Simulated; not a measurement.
# NaHF₂: holes along c and perpendicular to it

NaHF₂ (space group R3̄m, No. 166), a = 3.479 Å and c = 13.730 Å. The plot compares the c axis with directions perpendicular to it, at 300 K. Bands from the unnamed code (r²SCAN, 18 × 18 × 18 k-points) were interpolated to a fine mesh. Transport follows from them with one relaxation time τ for all states and with bands that stay as they are when carriers are added. The cell was relaxed with PBEsol.

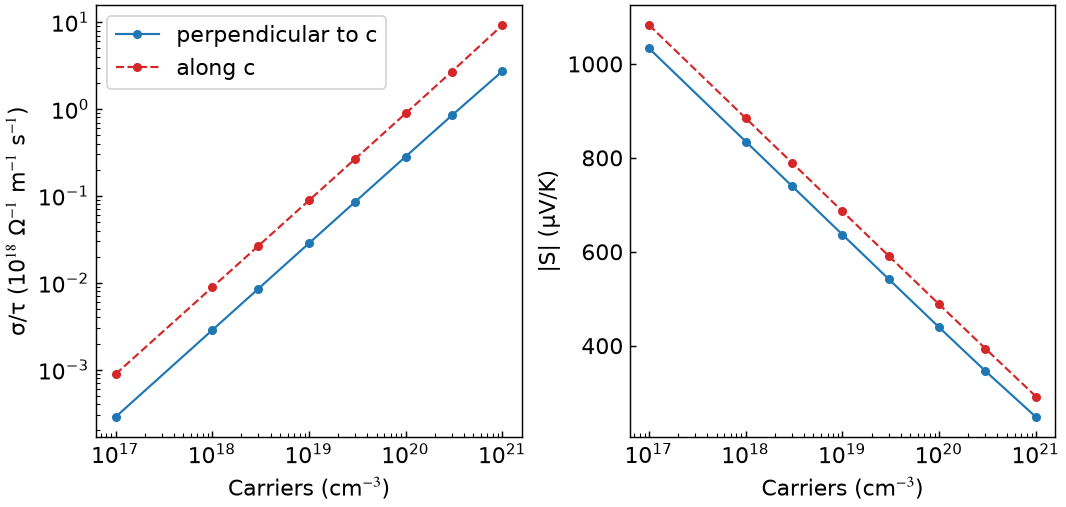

At 10²⁰ holes per cm³ σ/τ is 3.1 times as large along c as perpendicular to it, while |S| differs by 49 µV/K (439 perpendicular to c, 488 along it). That is typical of a band with unequal masses: the masses set the conductivity in each direction, while the Seebeck coefficient depends mainly on where the Fermi level lies. The ratio is that of σ/τ; a relaxation time that depends on direction would change it. A crystal with so wide a gap can hardly be doped like this; the curves show what its bands alone would give.

Values given without a source come from calculations.

Wall times in the study that this comes from, which may hold more runs than are used here (unnamed code, r2SCAN, NaHF2, 4 atoms, k-mesh 9×9×9, cutoff 500 eV), all on 2 threads of Arm Neoverse N1, shared host:

| run | dense mesh | runs | wall time |
| --- | --- | --- | --- |
| SCF | – | 2 | 2.5 to 8.6 s each |
| SCF, dense-mesh levels and bands, from a saved state | 18×18×18 | 1 | 35 s |
| SCF and states at listed k-points, from a saved state | – | 2 | 7.2 to 14 s each |
